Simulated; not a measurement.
**Geometry relaxation, with input and output: Cu (part 1 of 2)**

Cu (P6₃/mmc, 2 atoms in the cell), computed with DFT PBE, scalar-relativistic, plane waves, PAW, no spin polarisation.

The structure derives from a Materials Project entry. It belongs to a series of runs on one base structure; here: relaxed at 7 GPa. Figures and captions count atoms from 1; the log counts them from 0 in places.

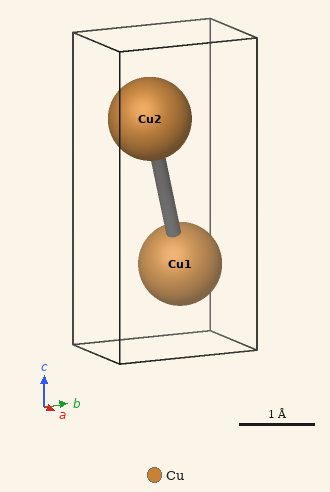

Figure 1. The starting structure (ball-and-stick view of the cell of the calculation, seen slightly off an axis; atoms are numbered from 1 in the order of the input). Near neighbours in the crystal (not all of them lie inside the picture): Cu has 12 Cu at 2.56 to 2.57 Å.

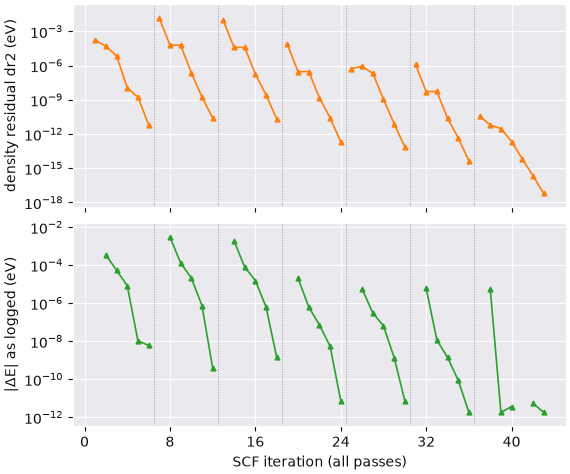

Figure 2. Convergence of the self-consistent field: density residual dr2 and size of the energy change against the SCF iteration. The dotted lines part the SCF passes of the relaxation: geometry steps, rejected trials and re-solves on a re-selected basis. The 7 passes take 6 to 7 iterations each, 43 in all.

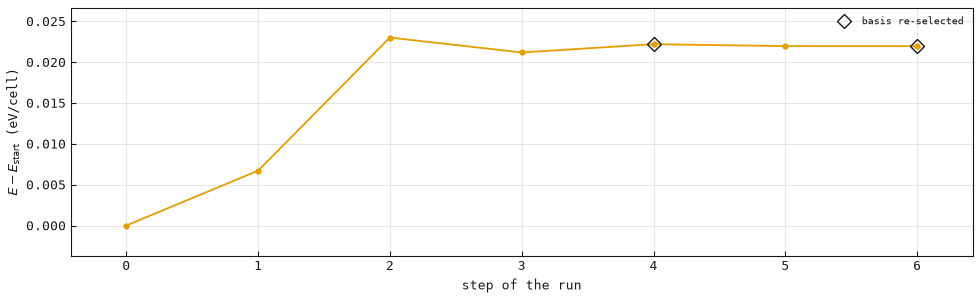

Figure 3. Progress of the relaxation, step by step (the first geometry is step 0 here and step 1 in the log).

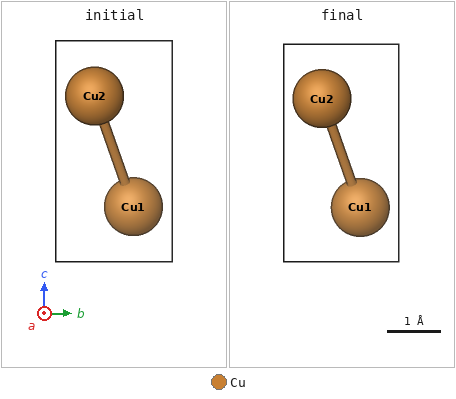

Figure 4. Before (left) and after (right) the relaxation, at one scale (ball-and-stick view of the cell of the calculation, along the a axis). The atoms keep their places relative to the cell (all moves are under 0.005 Å). The volume changes by −4.4 %, with a = b 2.564 → 2.527 Å (−1.5 %), c 4.207 → 4.143 Å (−1.5 %). Distances before and after: Cu1–Cu2 2.572 → 2.534 Å, Cu1–Cu1 2.564 → 2.527 Å. The space group stays P6_3/mmc (No. 194). After 4 geometry steps the energy has risen by 22.0 meV per cell of the calculation. With the target pressure of 7 GPa, the enthalpy E + pV changes by −24.0 meV per cell of the calculation. All forces vanish by symmetry, so only the cell relaxes. Pressure: 0.00 GPa at the start and 7.00 GPa at the end. The basis was re-selected once at an unchanged geometry, which shifts the energy a little without any move. The energy change given includes the shifts at the re-selections in mid-walk, which come without any move. A last SCF at the same geometry on a re-selected plane-wave basis shifts the energy by next to nothing (0.0 meV per cell of the calculation). (Atoms are counted from 1 in the order of the input.)

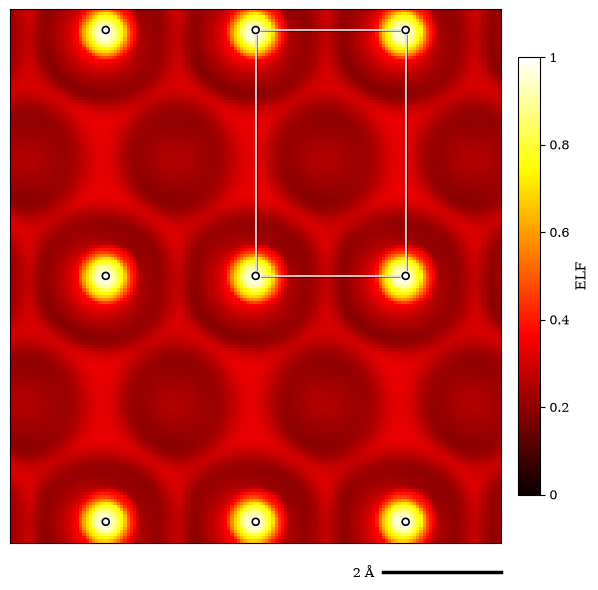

Figure 5. Electron localisation function on the (010) plane of the conventional cell. Circles mark the nuclei in the plane (Cu). The section cuts through Cu sites. Cu–Cu (2.53 Å): the ELF is about 0.20 at the midpoint (no shared electron pair). The strong features right at Cu lie inside the PAW spheres (semicore, d or f shells) and say nothing about bonding. Core electrons are frozen (PAW), so the fields are smoothed inside the atomic spheres.

These pictures come from the run below.

### Input
```yaml
crystal:
  lattice:
    - [2.5642561837, 0.0, 0.0]
    - [-1.2821280918, 2.2207109969, 0.0]
    - [0.0, 0.0, 4.2069697295]
  atoms:
    - { symbol: Cu, position: [0.3333333333, 0.6666666667, 0.25] }
    - { symbol: Cu, position: [0.6666666667, 0.3333333333, 0.75] }
basis:
  ecutwfc: 420
kpoints:
  mp_grid: { grid: [18, 18, 10] }
hamiltonian:
  xc: pbe
scf:
  occupations: { method: fermi_dirac, width: 0.15 }
output:
  forces: true
  stress: true
  eigenvalues: true
  write_density: true
  write_potential: true
  elf: true
  volumetric_format: npy
relax:
  adjacent_minimum: "off"
  f_tol: 0.001
  max_steps: 60
  cell: { stress_tol: 0.02, p_target: 7.0 }
```

Command:
```bash
dft run input.yaml --threads 1 --pin off --max-ram 3072MiB --backend cpu --events-out ev --progress --plain --runs-dir out
```

### Log
```
Engine: dft, x86_64-unknown-linux-gnu
Pseudopotentials: kind: paw
Pseudopotential: Cu, paw, valence charge 19, recommended cutoff 420 eV (normal), Cu.paw
Functional definition: PBE
  parameter kappa = 0.804
  parameter beta = 0.06672455060314922
  exchange = pbe_x(kappa = kappa, mu = beta*pi^2/3)
  correlation = pbe_c(beta = beta)
Crystal: 2 atoms, lattice volume = 23.956 Å³
Basis set: ecut = 420 eV, 465 PW (Γ), exchange–correlation on 36×36×60 points (8 copies of the dense FFT grid, shifted against one another)
Bands: 23, of which v1, the nominal top of the filled ones, is band 19 counted from 1 (18 counted from 0)
Symmetry: 24 space group operations
Space group: P63/mmc (ITA 194), of the structure as read, at distance tolerance 2.9e-5 Å
k-points: 222 of 3240
Non-local potential: Cu, projectors of the file, l = 0: 3, l = 1: 2, l = 2: 3, l = 3: 1
PAW form: soft (Blöchl's): semilocal exchange-correlation on the pseudo side does not see the compensation charge
PAW one-centre angular grid: Cu, 590 points (default); XC on 64 Gauss nodes
Initial density: superposition of atomic densities (neutral atoms: chi_scale 0, normalization atom), corrected by the library's trained network
Initial wavefunctions: pseudopotential atomic-orbital guess
Functional: x = pbe(κ = 0.804, μ = 0.2195149727645171), c = pbe(β = 0.06672455060314922)
SCF iter   1: F=—  HF=-13250.355279 eV  |F-HF|=—  |Δ(HF+E_count)|=         —  Δρ=1.43e-3  dr2=1.66e-4  ethr=1.77e-3  ⟨swp⟩=4.5  Hψ=18486  notcnv=0
preconditioner: auto → none  [metal: Δε(μ)=0.006 eV  Ē_g=10.759 eV  σ=0.150 eV  W_gap=0.01  n_scr=8 (ndim 8)  ℏωp=35.6 eV  f_vac=0.000  D(μ)=0.70/eV (n_scr^D=2)  sad-step TF]
SCF iter   2: F=—  HF=-13250.355617 eV  |F-HF|=—  |Δ(HF+E_count)|=   3.38e-4  Δρ=7.72e-4  dr2=5.03e-5  ethr=4.36e-7  ⟨swp⟩=3.1  Hψ=12616  notcnv=0
SCF iter   3: F=—  HF=-13250.355671 eV  |F-HF|=—  |Δ(HF+E_count)|=   5.42e-5  Δρ=2.96e-4  dr2=6.97e-6  ethr=1.32e-7  ⟨swp⟩=2.3  Hψ=7121  notcnv=0
SCF iter   4: F=—  HF=-13250.355679 eV  |F-HF|=—  |Δ(HF+E_count)|=   8.35e-6  Δρ=1.29e-5  dr2=1.14e-8  ethr=1.83e-8  ⟨swp⟩=2.1  Hψ=7163  notcnv=0
iter 5 did not close the SCF: its close was put off for the readings that it lacked (scf_convergence_deferred on its scf_iter line)
SCF iter   5: F=-13250.355679 eV  HF=-13250.355679 eV  |F-HF|=9.44e-10  |Δ(HF+E_count)|=   1.06e-8  Δρ=5.78e-6  dr2=1.74e-9  ethr=3.01e-11  ⟨swp⟩=2.6  Hψ=9470  notcnv=0
SCF iter   6: F=-13250.355679 eV  HF=-13250.355679 eV  |F-HF|=3.27e-11  |Δ(HF+E_count)|=   6.00e-9  Δρ=2.53e-7  dr2=6.83e-12  ethr=4.58e-12  ⟨swp⟩=4.1  Hψ=28297  notcnv=0
SCF 1 converged in 6 iterations: F = -13250.355679 eV  dr2 = 6.83e-12
  greatest PAW one-centre occupation: 1.000 electrons in one spin orbital (limit 2), on the Cu atom at site 1 (counted from 0), in its partial waves of l = 0
relax step   1: F+E_penalty+E_count = -13250.35567943 eV  Δ(F+E_penalty+E_count) = +0.000e0 eV  max|allowed force component| = 2.776e-17 eV/Å  Δτ_max = 0.0000 Å  P = -0.001 GPa  Ω = 23.956 Å³  (6 SCF iters, dr2 threshold 1.00e-7 eV, accepted)
Crystal: 2 atoms, lattice volume = 23.341 Å³
Basis set: ecut = 420 eV, 463 PW (Γ), exchange–correlation on 36×36×60 points (8 copies of the dense FFT grid, shifted against one another)
Initial density: handed on by an earlier stage of this run
Initial wavefunctions: those handed on with the density
iter 1 solved again at ethr=3.88e-5 eV; its pass at ethr=3.10e-3 eV (dr2=1.47e-2 eV) is discarded
SCF iter   1: F=—  HF=-13250.352158 eV  |F-HF|=—  |Δ(HF+E_count)|=         —  Δρ=9.98e-3  dr2=1.48e-2  ethr=3.88e-5  ⟨swp⟩=1.0  Hψ=24207  notcnv=0
preconditioner: auto → none  [metal: Δε(μ)=0.008 eV  Ē_g=10.927 eV  σ=0.150 eV  W_gap=0.01  n_scr=8 (ndim 8)  ℏωp=36.1 eV  f_vac=0.000  D(μ)=0.71/eV (n_scr^D=2)]
SCF iter   2: F=—  HF=-13250.349115 eV  |F-HF|=—  |Δ(HF+E_count)|=   3.04e-3  Δρ=7.57e-4  dr2=6.36e-5  ethr=3.88e-5  ⟨swp⟩=2.3  Hψ=7056  notcnv=0
SCF iter   3: F=—  HF=-13250.348984 eV  |F-HF|=—  |Δ(HF+E_count)|=   1.31e-4  Δρ=5.62e-4  dr2=6.15e-5  ethr=1.67e-7  ⟨swp⟩=2.0  Hψ=9354  notcnv=0
SCF iter   4: F=—  HF=-13250.348963 eV  |F-HF|=—  |Δ(HF+E_count)|=   2.13e-5  Δρ=6.40e-5  dr2=2.43e-7  ethr=1.62e-7  ⟨swp⟩=2.3  Hψ=6996  notcnv=0
iter 5 did not close the SCF: its close was put off for the readings that it lacked (scf_convergence_deferred on its scf_iter line)
SCF iter   5: F=-13250.348964 eV  HF=-13250.348964 eV  |F-HF|=3.29e-10  |Δ(HF+E_count)|=   7.52e-7  Δρ=3.18e-6  dr2=1.77e-9  ethr=6.39e-10  ⟨swp⟩=2.0  Hψ=9342  notcnv=0
SCF iter   6: F=-13250.348964 eV  HF=-13250.348964 eV  |F-HF|=5.46e-12  |Δ(HF+E_count)|=  3.89e-10  Δρ=4.45e-7  dr2=2.59e-11  ethr=4.66e-12  ⟨swp⟩=4.6  Hψ=28131  notcnv=0
SCF 2 converged in 6 iterations: F = -13250.348964 eV  dr2 = 2.59e-11
relax step   2: F+E_penalty+E_count = -13250.34896369 eV  Δ(F+E_penalty+E_count) = +6.716e-3 eV  max|allowed force component| = 7.517e-18 eV/Å  Δτ_max = 0.0000 Å  P = +3.843 GPa  Ω = 23.341 Å³  energy of the carried Pulay correction = +4.754e-4 eV  (6 SCF iters, dr2 threshold 2.00e-7 eV, accepted)
Crystal: 2 atoms, lattice volume = 22.858 Å³
Basis set: ecut = 420 eV, 451 PW (Γ), exchange–correlation on 36×36×60 points (8 copies of the dense FFT grid, shifted against one another)
iter 1 solved again at ethr=2.48e-5 eV; its pass at ethr=3.10e-3 eV (dr2=9.43e-3 eV) is discarded
SCF iter   1: F=—  HF=-13250.334687 eV  |F-HF|=—  |Δ(HF+E_count)|=         —  Δρ=7.99e-3  dr2=9.29e-3  ethr=2.48e-5  ⟨swp⟩=1.0  Hψ=24029  notcnv=0
preconditioner: auto → none  [metal: Δε(μ)=0.032 eV  Ē_g=11.113 eV  σ=0.150 eV  W_gap=0.05  n_scr=8 (ndim 8)  ℏωp=36.4 eV  f_vac=0.000  D(μ)=0.70/eV (n_scr^D=2)]
SCF iter   2: F=—  HF=-13250.332761 eV  |F-HF|=—  |Δ(HF+E_count)|=   1.93e-3  Δρ=6.43e-4  dr2=3.92e-5  ethr=2.44e-5  ⟨swp⟩=2.2  Hψ=7015  notcnv=0
SCF iter   3: F=—  HF=-13250.332683 eV  |F-HF|=—  |Δ(HF+E_count)|=   7.88e-5  Δρ=4.59e-4  dr2=3.97e-5  ethr=1.03e-7  ⟨swp⟩=2.0  Hψ=9353  notcnv=0
SCF iter   4: F=—  HF=-13250.332667 eV  |F-HF|=—  |Δ(HF+E_count)|=   1.55e-5  Δρ=5.80e-5  dr2=1.82e-7  ethr=1.03e-7  ⟨swp⟩=2.2  Hψ=6884  notcnv=0
iter 5 did not close the SCF: its close was put off for the readings that it lacked (scf_convergence_deferred on its scf_iter line)
SCF iter   5: F=-13250.332668 eV  HF=-13250.332668 eV  |F-HF|=6.63e-9  |Δ(HF+E_count)|=   6.35e-7  Δρ=4.88e-6  dr2=2.71e-9  ethr=4.79e-10  ⟨swp⟩=2.0  Hψ=9353  notcnv=0
SCF iter   6: F=-13250.332668 eV  HF=-13250.332668 eV  |F-HF|=2.18e-11  |Δ(HF+E_count)|=   1.43e-9  Δρ=5.30e-7  dr2=2.17e-11  ethr=7.13e-12  ⟨swp⟩=4.7  Hψ=27787  notcnv=0
SCF 3 converged in 6 iterations: F = -13250.332668 eV  dr2 = 2.17e-11
relax step   3: F+E_penalty+E_count = -13250.33266770 eV  Δ(F+E_penalty+E_count) = +1.630e-2 eV  max|allowed force component| = 1.850e-17 eV/Å  Δτ_max = 0.0000 Å  P = +7.304 GPa  Ω = 22.858 Å³  energy of the carried Pulay correction = +8.567e-4 eV  (6 SCF iters, dr2 threshold 2.00e-7 eV, accepted)
Crystal: 2 atoms, lattice volume = 22.900 Å³
iter 1 solved again at ethr=1.96e-7 eV; its pass at ethr=3.10e-3 eV (dr2=7.46e-5 eV) is discarded
SCF iter   1: F=—  HF=-13250.334513 eV  |F-HF|=—  |Δ(HF+E_count)|=         —  Δρ=6.97e-4  dr2=7.11e-5  ethr=1.96e-7  ⟨swp⟩=2.3  Hψ=22477  notcnv=0
preconditioner: auto → none  [metal: Δε(μ)=0.009 eV  Ē_g=11.146 eV  σ=0.150 eV  W_gap=0.02  n_scr=8 (ndim 8)  ℏωp=36.4 eV  f_vac=0.000  D(μ)=0.69/eV (n_scr^D=2)]
SCF iter   2: F=—  HF=-13250.334492 eV  |F-HF|=—  |Δ(HF+E_count)|=   2.06e-5  Δρ=5.77e-5  dr2=2.93e-7  ethr=1.87e-7  ⟨swp⟩=2.2  Hψ=6968  notcnv=0
SCF iter   3: F=—  HF=-13250.334491 eV  |F-HF|=—  |Δ(HF+E_count)|=   6.22e-7  Δρ=3.97e-5  dr2=2.99e-7  ethr=7.72e-10  ⟨swp⟩=2.0  Hψ=9347  notcnv=0
iter 4 did not close the SCF: its close was put off for the readings that it lacked (scf_convergence_deferred on its scf_iter line)
SCF iter   4: F=-13250.334491 eV  HF=-13250.334491 eV  |F-HF|=4.02e-9  |Δ(HF+E_count)|=   7.25e-8  Δρ=5.31e-6  dr2=1.50e-9  ethr=7.72e-10  ⟨swp⟩=2.1  Hψ=6734  notcnv=0
iter 5 did not close the SCF: its close was put off for the readings that it lacked (scf_convergence_deferred on its scf_iter line)
SCF iter   5: F=-13250.334491 eV  HF=-13250.334491 eV  |F-HF|=4.91e-11  |Δ(HF+E_count)|=   5.38e-9  Δρ=4.61e-7  dr2=2.64e-11  ethr=3.96e-12  ⟨swp⟩=2.0  Hψ=9355  notcnv=0
SCF iter   6: F=-13250.334491 eV  HF=-13250.334491 eV  |F-HF|=1.82e-12  |Δ(HF+E_count)|=  7.28e-12  Δρ=5.32e-8  dr2=2.02e-13  ethr=1.00e-12  ⟨swp⟩=4.0  Hψ=23204  notcnv=0
SCF 4 converged in 6 iterations: F = -13250.334491 eV  dr2 = 2.02e-13
relax step   4: F+E_penalty+E_count = -13250.33449121 eV  Δ(F+E_penalty+E_count) = -1.824e-3 eV  max|allowed force component| = 3.007e-17 eV/Å  Δτ_max = 0.0000 Å  P = +6.989 GPa  Ω = 22.900 Å³  energy of the carried Pulay correction = +8.235e-4 eV  (6 SCF iters, dr2 threshold 2.00e-7 eV, accepted)
Initial wavefunctions: pseudopotential atomic-orbital guess (no wavefunctions were taken with the density)
iter 1 solved again at ethr=3.14e-9 eV; its pass at ethr=3.10e-3 eV (dr2=1.19e-6 eV) is discarded
```

Run time: the PBE cell relaxation behind this (2 atoms in its input) took 31 s of wall time on one thread of AMD EPYC 7R43 (Zen 3), with a peak memory of 0.45 GiB. The host was shared, so the time is rough. The program was a development build.
